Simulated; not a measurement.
## Run report: Bi2Se3, geometry relaxation (part 1 of 2)

Bi2Se3 (R-3m, 5 atoms in the cell), computed with DFT r2SCAN, scalar-relativistic, plane waves, PAW, no spin polarisation.

The structure derives from an entry of the Crystallography Open Database.

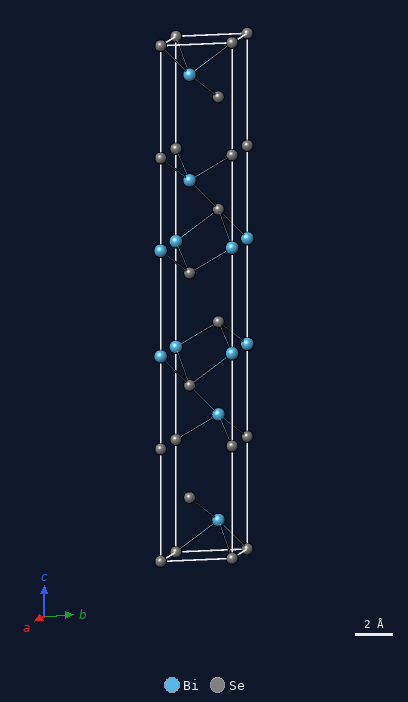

Figure 1. The structure as given in the input (ball-and-stick view of the cell 3 times as large as that of the calculation, set on its symmetry axes, seen slightly off an axis). Near neighbours in the crystal (not all of them lie inside the picture): Bi has 6 Se at 2.81 to 3.02 Å; Se has 6 Bi at 3.02 Å; Se has 3 Bi at 2.81 Å.

Summary:

```csv
quantity,value
outcome,converged
space group (tolerance 0.01 Å),R-3m (166)
electrons treated,78
free energy,−41258.5988 eV
Fermi energy,9.132 eV
gap on the k-point mesh,0.50 eV
pressure,1.72 GPa
final volume,141.89 Å³
field gradient V_zz (10²¹ V/m²),"Bi 1.22, Bi 1.22, Se 6.99, Se −3.29, Se −3.29"
largest force (length of the vector) at the end,0.002 eV/Å
final cell,"a = 9.840 Å, b = 9.840 Å, c = 9.840 Å, α = 24.30°, β = 24.30°, γ = 24.30°"
hardware,"2 threads of Intel Xeon @ 2.50GHz (Skylake/Cascade Lake), 189 GiB of memory available, shared host"
wall time,3.3 min (CPU time 6.3 min)
peak memory,1.2 GiB
```

Notes:

The program warns: the field gradients leave out spin–orbit coupling; the SCF threshold is looser than advised for the printed stress. Spin–orbit coupling is left out, which matters for Bi.

Input file:
```yaml
crystal:
  lattice:
    - [2.0715, 1.1959810826, 9.5453333333]
    - [-2.0715, 1.1959810826, 9.5453333333]
    - [0.0, -2.3919621653, 9.5453333333]
  atoms:
    - { symbol: Bi, position: [0.3976263043, 0.3976263043, 0.3976263043] }
    - { symbol: Bi, position: [0.6023736957, 0.6023736957, 0.6023736957] }
    - { symbol: Se, position: [0.0, 0.0, 0.0] }
    - { symbol: Se, position: [0.217851095, 0.217851095, 0.217851095] }
    - { symbol: Se, position: [0.782148905, 0.782148905, 0.782148905] }
basis:
  ecutwfc: 500
  ecutrho_ratio: 4
kpoints:
  mp_grid: { grid: [8, 8, 8] }
hamiltonian:
  xc: r2scan
scf:
  occupations: { method: gaussian, width: 0.05 }
output:
  forces: true
  stress: true
  eigenvalues: true
  populations: true
  efg: { contact_densities: true, quadrupole_moments_barn: { Bi: -0.516 } }
relax:
  f_tol: 0.01
  max_steps: 40
```

Launch command:
```bash
dft run input.yaml --threads 2 --pin off --max-ram 5120MiB --backend cpu --events-out ev --progress --plain --runs-dir out
```

The program's output:
```
Warning: output.stress: scf.convergence.dr2_threshold = 1e-7 eV (the SCF's general default) is looser than the 5e-10 eV advised for a printed stress (1e-10 eV for each atom of the cell: 5). What an SCF threshold leaves in a stress goes as its square root, and in the free energy as the threshold itself, and one threshold admits the most on a small cell: of the crystals measured, under no hybrid functional and no lock of the moments, on runs that ended without the residual-converged pass, on stresses that held no estimate of that error, the worst erred by over 100 MPa in a component at 1e-7 eV an atom and by under 5 at 1e-10. Every solve of this run answers to scf.convergence.dr2_threshold, and the tensor of one is reported: a single SCF on the reported geometry and on this run's grids (its basis.xc_grid and basis.ecutrho_ratio typed), with scf.convergence.dr2_threshold at 5e-10 eV or tighter, prints it and tightens no other solve. Else set scf.convergence.dr2_threshold to 5e-10 eV or tighter. The threshold is an SCF's pass mark: one that does not reach it within its budget of iterations ends unconverged, or closes short of it on a stop that the run arms, and scf.convergence.dr2_threshold's page says what that costs each kind of run
basis.fft_grid_basis auto: the FFT boxes are laid along the combinations [[1, 0, -1], [0, 1, -1], [0, 0, 1]] of the cell's own vectors, 4.143, 4.143 and 9.840 Å long. The dense box has 32×32×72 points. Along the cell's own vectors, as sized, it would have 72×72×72, 5.06 times as many. Of the 12 symmetry operations that the crystal satisfies within crystal.symmetry.tolerance (time reversal apart; of a slab, those that keep its plane) the dense box along the cell's own vectors carries 12, and the one as laid loses 8 of those. basis.fft_grid_basis: typed keeps the cell's own vectors: state it where this run's energies or levels are differenced outside the engine with another run's, or held beside a run that keeps those vectors.
Bi: output.efg is read without spin–orbit coupling, which moves field gradients at and beside such atoms by some per cent and up to a factor of two; PAW files take it under magnetization.noncollinear and magnetization.spin_orbit
Engine: dft, x86_64-unknown-linux-gnu
Pseudopotentials: kind: paw
Pseudopotential: Bi, paw, valence charge 15, recommended cutoff 500 eV (meta_gga), Bi.paw
Pseudopotential: Se, paw, valence charge 16, recommended cutoff 500 eV (meta_gga), Se.paw
Functional definition: r2SCAN
  parameter k0 = 0.174
  parameter k1 = 0.065
  parameter a1 = 4.9479
  exchange = r2scan_x(k0 = k0, k1 = k1, a1 = a1)
  correlation = r2scan_c
Crystal: 5 atoms, lattice volume = 141.890 Å³
Basis set: ecut = 500 eV, 3587 PW (Γ), FFT grids on a1−a3, a2−a3, a3, exchange–correlation on 128×128×288 points (64 copies of the dense FFT grid, shifted against one another)
Bands: 47, of which v1, the nominal top of the filled ones, is band 39 counted from 1 (38 counted from 0)
Symmetry: 12 space group operations
Space group: R-3m (ITA 166), of the structure as read, at distance tolerance 5.2e-5 Å
k-points: 65 of 512
Non-local potential: Bi, projectors of the file, l = 0: 2, l = 1: 2, l = 2: 2, l = 3: 2
Non-local potential: Se, projectors of the file, l = 0: 2, l = 1: 2, l = 2: 3, l = 3: 1
PAW form: soft (Blöchl's): semilocal exchange-correlation on the pseudo side does not see the compensation charge
PAW frozen core: Bi, regenerated for the run's functional (the file was generated under x = pbe(κ = 0.804, μ = 0.2195149727645171), c = pbe(β = 0.06672455060314922))
PAW frozen core: Se, regenerated for the run's functional (the file was generated under x = pbe(κ = 0.804, μ = 0.2195149727645171), c = pbe(β = 0.06672455060314922))
PAW one-centre angular grid: Bi, 590 points (default); XC on 160 Gauss nodes
PAW one-centre angular grid: Se, 590 points (default); XC on 160 Gauss nodes
Initial density: superposition of atomic densities (neutral atoms: chi_scale 0, normalization atom), corrected by the library's trained network
Initial wavefunctions: pseudopotential atomic-orbital guess
Functional: x = r2scan, c = r2scan; τ floored in thin density (d = 2e-4 eV/Å³)
SCF iter   1: F=—  HF=-41258.488050 eV  |F-HF|=—  |Δ(HF+E_count)|=         —  Δρ=4.57e-3  dr2=6.00e-2  dr2_τ=1.34e-2  ethr=1.77e-3  ⟨swp⟩=8.2  Hψ=12980  notcnv=0  defer=9
preconditioner: auto → Resta (q_TF=auto, 2.469 Å⁻¹)  ε∞=3.7  [insulator: Δε(μ)=0.657 eV  Ē_g=10.130 eV  σ=0.050 eV  W_gap=1.00  n_scr=36 (ndim 8)  ℏωp=16.5 eV  f_vac=0.062  D(μ)=0.00/eV (n_scr^D=0)  ε∞_Penn≈3.7]
SCF iter   2: F=—  HF=-41258.504573 eV  |F-HF|=—  |Δ(HF+E_count)|=   1.65e-2  Δρ=2.36e-3  dr2=9.66e-3  dr2_τ=4.92e-4  ethr=7.69e-5  ⟨swp⟩=2.9  Hψ=6306  notcnv=0  defer=98
SCF iter   3: F=—  HF=-41258.504739 eV  |F-HF|=—  |Δ(HF+E_count)|=   1.66e-4  Δρ=1.08e-3  dr2=2.72e-3  dr2_τ=7.19e-5  ethr=1.24e-5  ⟨swp⟩=3.0  Hψ=4859  notcnv=0  defer=98
SCF iter   4: F=—  HF=-41258.504858 eV  |F-HF|=—  |Δ(HF+E_count)|=   1.19e-4  Δρ=3.45e-4  dr2=2.25e-4  dr2_τ=6.59e-6  ethr=3.49e-6  ⟨swp⟩=2.2  Hψ=3828  notcnv=0  defer=98
SCF iter   5: F=—  HF=-41258.504979 eV  |F-HF|=—  |Δ(HF+E_count)|=   1.21e-4  Δρ=1.42e-4  dr2=2.37e-5  dr2_τ=6.80e-7  ethr=2.88e-7  ⟨swp⟩=2.0  Hψ=5231  notcnv=0  defer=98
SCF iter   6: F=-41258.504991 eV  HF=-41258.504990 eV  |F-HF|=3.64e-7  |Δ(HF+E_count)|=   1.09e-5  Δρ=2.76e-5  dr2=1.52e-6  dr2_τ=3.99e-8  ethr=3.21e-9  ⟨swp⟩=8.8  Hψ=17006  notcnv=0
SCF 1 converged in 6 iterations: F = -41258.504991 eV  dr2 = 1.52e-6
  greatest PAW one-centre occupation: 1.000 electrons in one spin orbital (limit 2), on the Se atom at site 4 (counted from 0), in its partial waves of l = 2
relax step   1: F+E_penalty+E_count = -41258.50499065 eV  Δ(F+E_penalty+E_count) = +0.000e0 eV  max|allowed force component| = 6.651e-1 eV/Å  Δτ_max = 0.0000 Å  (6 SCF iters, dr2 threshold 2.50e-6 eV, accepted)
Initial density: handed on by an earlier stage of this run
Initial wavefunctions: those handed on with the density
iter 1 solved again at ethr=1.21e-4 eV; its pass at ethr=3.10e-3 eV (dr2=9.42e-2 eV) is discarded
SCF iter   1: F=—  HF=-41258.352489 eV  |F-HF|=—  |Δ(HF+E_count)|=         —  Δρ=8.83e-3  dr2=9.62e-2  dr2_τ=4.10e-1  ethr=1.21e-4  ⟨swp⟩=1.5  Hψ=11435  notcnv=0  defer=88
preconditioner: auto → Resta (q_TF=auto, 2.469 Å⁻¹)  ε∞=3.8  [insulator: Δε(μ)=0.237 eV  Ē_g=9.812 eV  σ=0.050 eV  W_gap=1.00  n_scr=36 (ndim 8)  ℏωp=16.5 eV  f_vac=0.036  D(μ)=0.00/eV (n_scr^D=0)  ε∞_Penn≈3.8]
SCF iter   2: F=—  HF=-41258.577014 eV  |F-HF|=—  |Δ(HF+E_count)|=   2.25e-1  Δρ=4.11e-3  dr2=1.83e-2  dr2_τ=2.62e-4  ethr=1.21e-4  ⟨swp⟩=3.0  Hψ=5317  notcnv=0  defer=88
SCF iter   3: F=—  HF=-41258.578692 eV  |F-HF|=—  |Δ(HF+E_count)|=   1.68e-3  Δρ=1.47e-3  dr2=4.86e-3  dr2_τ=6.37e-5  ethr=2.34e-5  ⟨swp⟩=2.0  Hψ=5954  notcnv=0  defer=89
SCF iter   4: F=—  HF=-41258.579415 eV  |F-HF|=—  |Δ(HF+E_count)|=   7.23e-4  Δρ=5.98e-4  dr2=9.47e-4  dr2_τ=3.93e-5  ethr=6.23e-6  ⟨swp⟩=2.1  Hψ=3726  notcnv=0  defer=89
SCF iter   5: F=—  HF=-41258.579631 eV  |F-HF|=—  |Δ(HF+E_count)|=   2.16e-4  Δρ=2.94e-4  dr2=2.65e-4  dr2_τ=4.42e-6  ethr=1.21e-6  ⟨swp⟩=3.0  Hψ=5522  notcnv=0  defer=91
SCF iter   6: F=-41258.579659 eV  HF=-41258.579658 eV  |F-HF|=1.82e-6  |Δ(HF+E_count)|=   2.64e-5  Δρ=8.87e-5  dr2=1.29e-5  dr2_τ=2.76e-7  ethr=3.54e-8  ⟨swp⟩=9.7  Hψ=14517  notcnv=0
SCF 2 converged in 6 iterations: F = -41258.579659 eV  dr2 = 1.29e-5
relax step   2: F+E_penalty+E_count = -41258.57965940 eV  Δ(F+E_penalty+E_count) = -7.467e-2 eV  max|allowed force component| = 3.701e-1 eV/Å  Δτ_max = 0.1949 Å  (6 SCF iters, dr2 threshold 2.76e-5 eV, accepted)
SCF iter   1: F=—  HF=-41258.576031 eV  |F-HF|=—  |Δ(HF+E_count)|=         —  Δρ=1.80e-3  dr2=4.82e-3  dr2_τ=2.45e-2  ethr=4.05e-5  ⟨swp⟩=4.1  Hψ=7335  notcnv=0  defer=95
preconditioner: auto → Resta (q_TF=auto, 2.469 Å⁻¹)  ε∞=3.8  [insulator: Δε(μ)=0.494 eV  Ē_g=9.902 eV  σ=0.050 eV  W_gap=1.00  n_scr=36 (ndim 8)  ℏωp=16.5 eV  f_vac=0.038  D(μ)=0.00/eV (n_scr^D=0)  ε∞_Penn≈3.8]
SCF iter   2: F=—  HF=-41258.598447 eV  |F-HF|=—  |Δ(HF+E_count)|=   2.24e-2  Δρ=7.82e-4  dr2=1.80e-3  dr2_τ=1.55e-5  ethr=6.18e-6  ⟨swp⟩=2.0  Hψ=5289  notcnv=0  defer=95
SCF iter   3: F=—  HF=-41258.598258 eV  |F-HF|=—  |Δ(HF+E_count)|=   1.89e-4  Δρ=4.42e-4  dr2=4.03e-4  dr2_τ=9.11e-6  ethr=2.30e-6  ⟨swp⟩=2.1  Hψ=3395  notcnv=0  defer=95
SCF iter   4: F=—  HF=-41258.598292 eV  |F-HF|=—  |Δ(HF+E_count)|=   3.44e-5  Δρ=1.43e-4  dr2=7.26e-5  dr2_τ=3.49e-6  ethr=5.16e-7  ⟨swp⟩=2.0  Hψ=3829  notcnv=0  defer=95
SCF iter   5: F=-41258.598288 eV  HF=-41258.598290 eV  |F-HF|=1.34e-6  |Δ(HF+E_count)|=   2.36e-6  Δρ=6.72e-5  dr2=8.53e-6  dr2_τ=2.06e-7  ethr=1.10e-8  ⟨swp⟩=9.9  Hψ=14975  notcnv=0
SCF 3 converged in 5 iterations: F = -41258.598288 eV  dr2 = 8.53e-6
relax step   3: F+E_penalty+E_count = -41258.59828844 eV  Δ(F+E_penalty+E_count) = -1.863e-2 eV  max|allowed force component| = 3.811e-2 eV/Å  Δτ_max = 0.0326 Å  (5 SCF iters, dr2 threshold 8.56e-6 eV, accepted)
SCF iter   1: F=—  HF=-41258.594483 eV  |F-HF|=—  |Δ(HF+E_count)|=         —  Δρ=6.28e-4  dr2=5.43e-4  dr2_τ=4.91e-3  ethr=7.90e-6  ⟨swp⟩=2.8  Hψ=6038  notcnv=0  defer=95
preconditioner: auto → Resta (q_TF=auto, 2.469 Å⁻¹)  ε∞=3.8  [insulator: Δε(μ)=0.511 eV  Ē_g=9.914 eV  σ=0.050 eV  W_gap=1.00  n_scr=36 (ndim 8)  ℏωp=16.5 eV  f_vac=0.039  D(μ)=0.00/eV (n_scr^D=0)  ε∞_Penn≈3.8]
SCF iter   2: F=—  HF=-41258.598703 eV  |F-HF|=—  |Δ(HF+E_count)|=   4.22e-3  Δρ=2.64e-4  dr2=9.28e-5  dr2_τ=2.26e-6  ethr=6.96e-7  ⟨swp⟩=2.0  Hψ=5135  notcnv=0  defer=95
SCF iter   3: F=—  HF=-41258.598811 eV  |F-HF|=—  |Δ(HF+E_count)|=   1.08e-4  Δρ=1.53e-4  dr2=2.53e-5  dr2_τ=8.07e-7  ethr=1.19e-7  ⟨swp⟩=2.2  Hψ=3752  notcnv=0  defer=95
SCF iter   4: F=—  HF=-41258.598824 eV  |F-HF|=—  |Δ(HF+E_count)|=   1.29e-5  Δρ=4.06e-5  dr2=1.37e-5  dr2_τ=2.42e-7  ethr=3.24e-8  ⟨swp⟩=2.0  Hψ=3870  notcnv=0  defer=95
SCF iter   5: F=—  HF=-41258.598823 eV  |F-HF|=—  |Δ(HF+E_count)|=   6.23e-7  Δρ=1.72e-5  dr2=7.96e-7  dr2_τ=2.09e-8  ethr=1.76e-8  ⟨swp⟩=2.0  Hψ=3334  notcnv=0  defer=95
SCF iter   6: F=-41258.598823 eV  HF=-41258.598823 eV  |F-HF|=2.06e-8  |Δ(HF+E_count)|=   9.47e-8  Δρ=5.49e-6  dr2=3.38e-8  dr2_τ=1.31e-9  ethr=1.28e-10  ⟨swp⟩=10.2  Hψ=14347  notcnv=0
SCF 4 converged in 6 iterations: F = -41258.598823 eV  dr2 = 3.38e-8
relax step   4: F+E_penalty+E_count = -41258.59882332 eV  Δ(F+E_penalty+E_count) = -5.349e-4 eV  max|allowed force component| = 2.143e-3 eV/Å  Δτ_max = 0.0101 Å  (6 SCF iters, accepted)
iter 1 solved again at ethr=4.33e-11 eV; its pass at ethr=3.10e-3 eV (dr2=3.37e-8 eV) is discarded
SCF iter   1: F=—  HF=-41258.598823 eV  |F-HF|=—  |Δ(HF+E_count)|=         —  Δρ=5.49e-6  dr2=3.38e-8  dr2_τ=1.31e-9  ethr=4.33e-11  ⟨swp⟩=2.0  Hψ=8947  notcnv=0
preconditioner: auto → Resta (q_TF=auto, 2.469 Å⁻¹)  ε∞=3.8  [insulator: Δε(μ)=0.498 eV  Ē_g=9.912 eV  σ=0.050 eV  W_gap=1.00  n_scr=36 (ndim 8)  ℏωp=16.5 eV  f_vac=0.039  D(μ)=0.00/eV (n_scr^D=0)  ε∞_Penn≈3.8]
SCF iter   2: F=-41258.598823 eV  HF=-41258.598823 eV  |F-HF|=1.38e-8  |Δ(HF+E_count)|=   1.69e-8  Δρ=3.55e-6  dr2=1.69e-8  dr2_τ=4.34e-10  ethr=4.33e-11  ⟨swp⟩=4.0  Hψ=8651  notcnv=0
SCF 5 converged in 2 iterations: F = -41258.598823 eV  dr2 = 1.69e-8
```

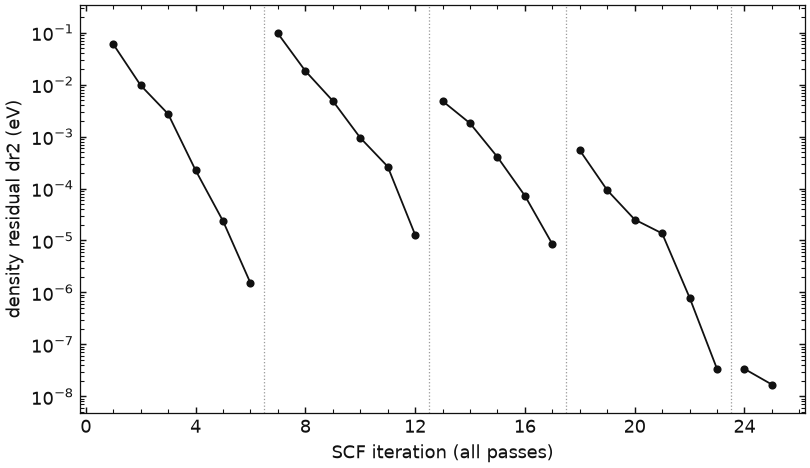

Figure 2. Convergence of the self-consistent field: density residual dr2 against the SCF iteration. Dotted lines part the SCF passes that the log prints in full.
